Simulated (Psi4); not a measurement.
**PN (phosphorus nitride): PBE0/aug-cc-pVTZ**

What is the vertical singlet–triplet gap of PN (phosphorus nitride) at PBE0/aug-cc-pVTZ? 

Program for the calculation: Psi4 1.11.

**What was measured.**

From NIST CCCBDB, for the gas: dipole moment 2.75 D.

How close the calculation comes is told below.

## (1) The structure to begin with

PN has 2 atoms, charge 0, and is taken as a singlet. SMILES: `N#P`. Geometry: the measured bond length.

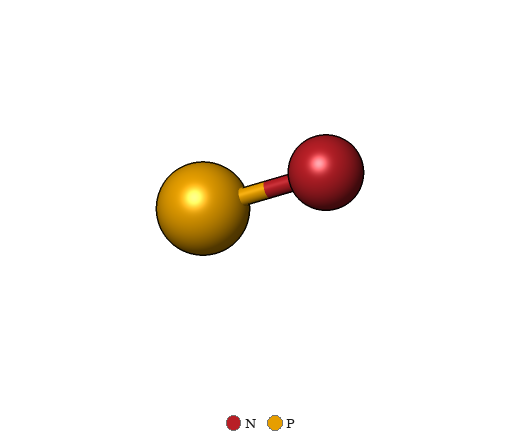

The structure, seen from a chosen angle (nitrogen red, phosphorus amber).

## (2) Energy and gradient at PBE0/aug-cc-pVTZ

Input file run.py:

```python
import psi4

psi4.set_memory(1600000000)
psi4.set_num_threads(1)
psi4.core.set_output_file('psi4.out', False)

mol = psi4.geometry("""
N
P 1 1.490866
units angstrom
symmetry c1
no_reorient
no_com
""")

options = {'basis': 'aug-cc-pVTZ', 'puream': True, 'e_convergence': 1e-09, 'd_convergence': 1e-08, 'scf_type': 'pk', 'dft_radial_points': 99, 'dft_spherical_points': 590}
psi4.set_options(options)

e, wfn = psi4.gradient('pbe0', return_wfn=True)
psi4.oeprop(wfn, 'MAYER_INDICES', 'DIPOLE', 'WIBERG_LOWDIN_INDICES')
print('gradient / Eh bohr^-1')
print(e.np.round(6))
print(f'energy = {wfn.energy():.10f} Eh')
for k, v in sorted(psi4.core.scalar_variables().items()):
    print(f'{k:45s} {v:18.10f}')
```

Launch:

```console
$ python run.py
```

psi4.out:

```text
[...]
  Running in c1 symmetry.
[...]
  Nuclear repulsion =   37.269350243650337
[...]
  Multiplicity = 1
[...]
  Nalpha       = 11
  Nbeta        = 11
[...]
    Number of basis functions: 96
[...]
   @RKS iter   1:  -395.51978911584365   -1.39461e-01   9.31546e-03 ADIIS/DIIS
[...]
   @RKS iter  10:  -395.90006770477032   -3.37366e-10   9.78336e-09 DIIS
[...]
    Orbital Energies [Eh]
    ---------------------
    Doubly Occupied:
       1A    -77.282124     2A    -14.427716     3A     -6.663689
       4A     -4.799598     5A     -4.799598     6A     -4.794884
       7A     -0.879436     8A     -0.513137     9A     -0.350542
      10A     -0.350542    11A     -0.342990
[...]
  @RKS Final Energy:  -395.90006770477032
   => Energetics <=
    Nuclear Repulsion Energy =             37.2693502436503366
    One-Electron Energy =                -619.9285472088602091
    Two-Electron Energy =                 209.3151949386277693
    DFT Exchange-Correlation Energy =     -22.5560656781882685
    Empirical Dispersion Energy =           0.0000000000000000
    VV10 Nonlocal Energy =                  0.0000000000000000
    Total Energy =                       -395.9000677047703221
[...]
  -Total Gradient:
     Atom            X                  Y                   Z
    ------   -----------------  -----------------  -----------------
       1       -0.000000000000     0.000000000000    -0.008848298896
       2        0.000000000001     0.000000000000     0.008848416090
[...]
 Multipole Moments:
 ------------------------------------------------------------------------------------
     Multipole            Electronic (a.u.)      Nuclear  (a.u.)        Total (a.u.)
 ------------------------------------------------------------------------------------
 L = 1.  Multiply by 2.5417464519 to convert [e a0] to [Debye]
 Dipole X            :          0.0000000            0.0000000            0.0000000
 Dipole Y            :          0.0000000            0.0000000            0.0000000
 Dipole Z            :          1.5367372           -0.4240837            1.1126535
 Magnitude           :                                                    1.1126535
[...]
```

The script printed:

```text
gradient / Eh bohr^-1
[[-0.        0.       -0.008848]
 [ 0.        0.        0.008848]]
energy = -395.9000677048 Eh
CURRENT ENERGY                                   -395.9000677048
CURRENT REFERENCE ENERGY                         -395.9000677048
DD SOLVATION ENERGY                                 0.0000000000
DFT FUNCTIONAL TOTAL ENERGY                      -395.9000677048
DFT TOTAL ENERGY                                 -395.9000677048
DFT VV10 ENERGY                                     0.0000000000
DFT XC ENERGY                                     -22.5560656782
GRID ELECTRONS ALPHA                               10.9999999602
GRID ELECTRONS BETA                                10.9999999602
GRID ELECTRONS TOTAL                               21.9999999205
NUCLEAR REPULSION ENERGY                           37.2693502437
ONE-ELECTRON ENERGY                              -619.9285472089
PCM POLARIZATION ENERGY                             0.0000000000
PE ENERGY                                           0.0000000000
SCF ITERATION ENERGY                             -395.9000677048
SCF ITERATIONS                                     10.0000000000
SCF TOTAL ENERGY                                 -395.9000677048
TWO-ELECTRON ENERGY                               209.3151949386
XC GRID RADIAL POINTS                              99.0000000000
XC GRID SPHERICAL POINTS                          590.0000000000
XC GRID TOTAL POINTS                           114699.0000000000
```

It took 17 s on 1 thread of Intel Xeon Platinum 8488C (Sapphire Rapids), shared host; peak memory 0.87 GiB.

## (3) The triplet: the energy at UPBE0/aug-cc-pVTZ

Input file input.in:

```
memory 1600 mb

molecule system {
  0 3
  N
  P 1 1.490866
  symmetry c1
  no_reorient
  no_com
}

set {
  basis                aug-cc-pVTZ
  reference            uks
  puream               true
  e_convergence        1e-09
  d_convergence        1e-08
  scf_type             pk
  dft_radial_points    99
  dft_spherical_points 590
  maxiter              100
}

e, wfn = energy('pbe0', return_wfn=True)
oeprop(wfn, 'DIPOLE', 'MULLIKEN_CHARGES', 'QUADRUPOLE', title='PBE0')
print_variables()
```

Launch:

```console
$ psi4 -i input.in -o input.out -n 1
```

input.out, cut to the lines that bear on the results:

```text
[...]
  Running in c1 symmetry.
[...]
  Nuclear repulsion =   37.269350243650337
[...]
  Multiplicity = 3
[...]
  Nalpha       = 12
  Nbeta        = 10
[...]
    Number of basis functions: 96
[...]
   @UKS iter   1:  -395.41483086700845   -3.45026e-02   8.65622e-03 ADIIS/DIIS
[...]
   @UKS iter  15:  -395.75897998761974   -8.92442e-12   2.51476e-09 DIIS
[...]
   @S^2 Observed:                2.022558719E+00
[...]
  @UKS Final Energy:  -395.75897998761974
   => Energetics <=
    Nuclear Repulsion Energy =             37.2693502436503366
    One-Electron Energy =                -619.4430109778963924
    Two-Electron Energy =                 208.9799862759375912
    DFT Exchange-Correlation Energy =     -22.5653055293113063
    Empirical Dispersion Energy =           0.0000000000000000
    VV10 Nonlocal Energy =                  0.0000000000000000
    Total Energy =                       -395.7589799876197958
[...]
 Multipole Moments:
 ------------------------------------------------------------------------------------
     Multipole            Electronic (a.u.)      Nuclear  (a.u.)        Total (a.u.)
 ------------------------------------------------------------------------------------
 L = 1.  Multiply by 2.5417464519 to convert [e a0] to [Debye]
 Dipole X            :         -0.0000000            0.0000000           -0.0000000
 Dipole Y            :         -0.0000000            0.0000000           -0.0000000
 Dipole Z            :          0.8698384           -0.4240837            0.4457547
 Magnitude           :                                                    0.4457547
 L = 2.  Multiply by 1.3450342976 to convert [e a0^2] to [Debye ang]
 Quadrupole XX       :        -15.0456665            0.0000000          -15.0456665
 Quadrupole XY       :         -0.0044575            0.0000000           -0.0044575
[...]
  Mulliken Charges: (a.u.)
   Center  Symbol    Alpha    Beta     Spin     Total
       1     N     4.27409  3.10934  1.16474 -0.38343
       2     P     7.72591  6.89066  0.83526  0.38343
   Total alpha = 12.00000, Total beta = 10.00000, Total charge = -0.00000
  Variable Map:
  ----------------------------------------------------------------------------
  "CURRENT ENERGY"              =>    -395.758979987620
  "CURRENT REFERENCE ENERGY"    =>    -395.758979987620
  "DD SOLVATION ENERGY"         =>       0.000000000000
  "DFT FUNCTIONAL TOTAL ENERGY" =>    -395.758979987620
[...]
```

It took 12 s on 1 thread of Intel Xeon Platinum 8488C (Sapphire Rapids), shared host; peak memory 0.87 GiB.

## (4) Results

Level: PBE0/aug-cc-pVTZ.

| quantity | value |
| --- | --- |
| singlet: total energy | -395.90007 Eh |
| singlet: dipole moment | 2.83 D |
| singlet: HOMO energy | -9.33 eV |
| singlet: LUMO energy | -2.44 eV |
| singlet: HOMO–LUMO gap | 6.89 eV |
| singlet: largest force on an atom | 0.455 eV/Å |
| triplet: total energy | -395.75898 Eh |
| triplet: dipole moment | 1.13 D |
| triplet: HOMO energy (highest over α and β) | -5.28 eV |
| triplet: ⟨S²⟩ | 2.023 |
| vertical energy of the triplet above the singlet | 3.839 eV |

At this shape the triplet lies 3.84 eV (370 kJ/mol) above the singlet. The largest force (singlet) is 0.46 eV/Å: the shape isn't a stationary point for this species at this level. At PBE0/aug-cc-pVTZ: Experiment gives 2.75 D for the dipole moment (NIST CCCBDB), so the computed value is 0.08 D (2.8 %) too high.
